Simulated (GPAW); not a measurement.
# A resonance of the Se K edge of ZnSe (Stilleite, F-43m) against bond length

The cell was scaled uniformly, with the atoms at fixed fractional places, and the Se K spectrum of atom 1 (4 Zn at 2.45 Å (tetrahedral, site symmetry -43m) at V × 1) was computed each time (GPAW, PBE, full core hole (charged cell), 8-atom cell with 5.7 Å between holes, 4×4×4 k points, dipole transitions, Gaussian full width 2.33 eV up to 4 eV, rising linearly to 3.5 eV at 25 eV). One of the maxima over 12 eV that can be followed through the series is drawn at random; its energy counts from each run's own zero, the lowest empty level, and is refined by a parabola through three grid points.

| volume | nearest distance R (Å) | maximum (eV) |
| --- | --- | --- |
| V × 0.94 | 2.404 | 23.10 |
| V × 0.97 | 2.429 | ? |
| V × 1 | 2.454 | 22.57 |
| V × 1.03 | 2.478 | 22.31 |
| V × 1.06 | 2.502 | 22.07 |

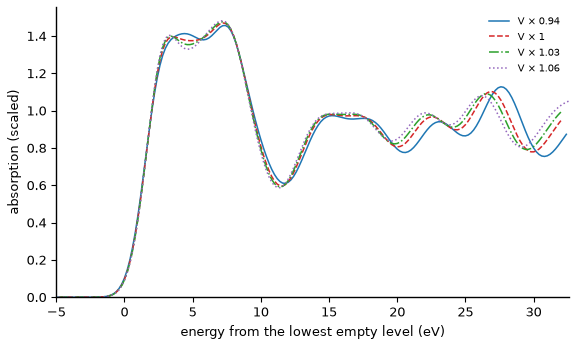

The spectra of the runs whose value is given.

A scattering resonance should follow E = a + b/R². Fit this to the given rows and predict the maximum at V × 0.97.

With x = 1/R²: 0.17303, 0.16605, 0.16285 and 0.15974 Å⁻², mean 0.16542; the mean of E is 22.513 eV. Σ(x − x̄)(E − Ē) = 0.007541 and Σ(x − x̄)² = 9.718e-05, so b = 77.6 eV Å² and a = 22.513 − 77.6 × 0.16542 = 9.68 eV. The line passes the given rows within 0.01 eV. At R = 2.429 Å, x = 0.16949 and E = 22.83 eV. The run gives 22.83 eV: the interpolation misses by -0.00 eV, against a total move of 1.03 eV over the series. The offset a shouldn't be read as the rule's energy origin: the zero itself moves with volume. Over so small a range of R any smooth trend fits this form. The script folds with a Gaussian, whereas the core hole's own line is a Lorentzian, so the onset is too steep and the first peak too high. The holes are only 5.7 Å apart, so the shape is probably not converged with cell size; no larger cell was run here.

Measured cost of this study's runs, whether or not they are used above (GPAW, PBE, ZnSe, cutoff 430 eV), all on 4 MPI ranks of Arm Neoverse V1, shared host:

| run | atoms | k-mesh | spectrum's k-mesh | empty bands | core hole | wall time |
| --- | --- | --- | --- | --- | --- | --- |
| SCF | 2 | 8×8×8 | – | – | – | 5.2 s |
| core-level spectrum | 8 | 3×3×3 | 4×4×4 | 111 | FCH | 55 s |
| core-level spectrum | 8 | 3×3×3 | 4×4×4 | 105 | FCH | 53 s |
| core-level spectrum | 8 | 3×3×3 | 4×4×4 | 108 | FCH | 54 s |
| core-level spectrum | 8 | 3×3×3 | 4×4×4 | 114 | FCH | 59 s |
| core-level spectrum | 8 | 3×3×3 | 4×4×4 | 118 | FCH | 62 s |

[Hosts, paths, dates, database ids (printed as entryN), source tags and the programs' standing remarks are cut or masked in the printed files.]

[Lists of maxima count a maximum above −3 eV only where it reaches 4 % of the highest in the window and stands out from its surroundings by 2 % of it (1.5 % where it reaches 55 %); shoulders and weaker maxima are passed over, and of the rest the first, up to two pre-edge ones and the few strongest are named.]
